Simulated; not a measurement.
# Atoms in SiO₂

SiO₂, orthorhombic, space group Fddd (No. 70), a = 4.732 Å, b = 9.481 Å and c = 14.782 Å. Cell and atoms were relaxed with PBEsol.

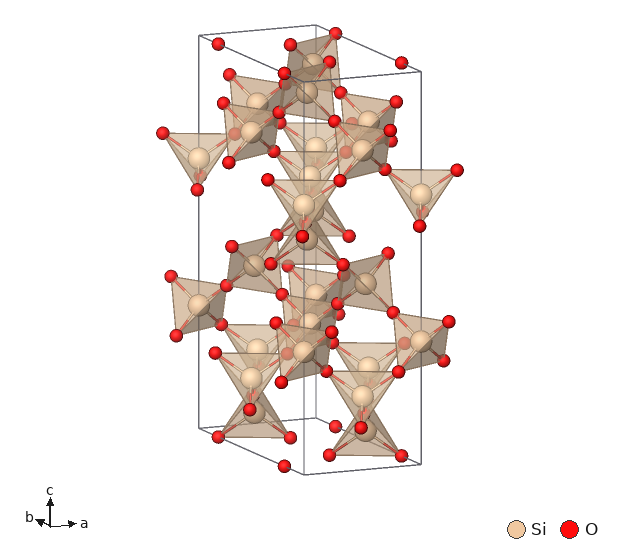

The Si atoms sit inside the shaded polyhedra. The frame is the conventional cell. Atoms beyond the cell are drawn where they complete the neighbours of those inside.

Around each Si lie four O, at the corners of a tetrahedron, 1.61–1.63 Å away. The SiO₄ tetrahedra share corners with one another. Each O is bound to two Si. The bonds link all atoms into one three-dimensional net.

With 16 formula units in a cell of 663.1 Å³ the density is 2.41 g/cm³. SiO₂ normally takes another structure (P3₁21).

The run (cell relaxation, PBEsol, SiO2, 12 atoms, k-mesh 6×6×6, cutoff 600 eV) took 43 s on 4 threads of Arm Neoverse V2, shared host.
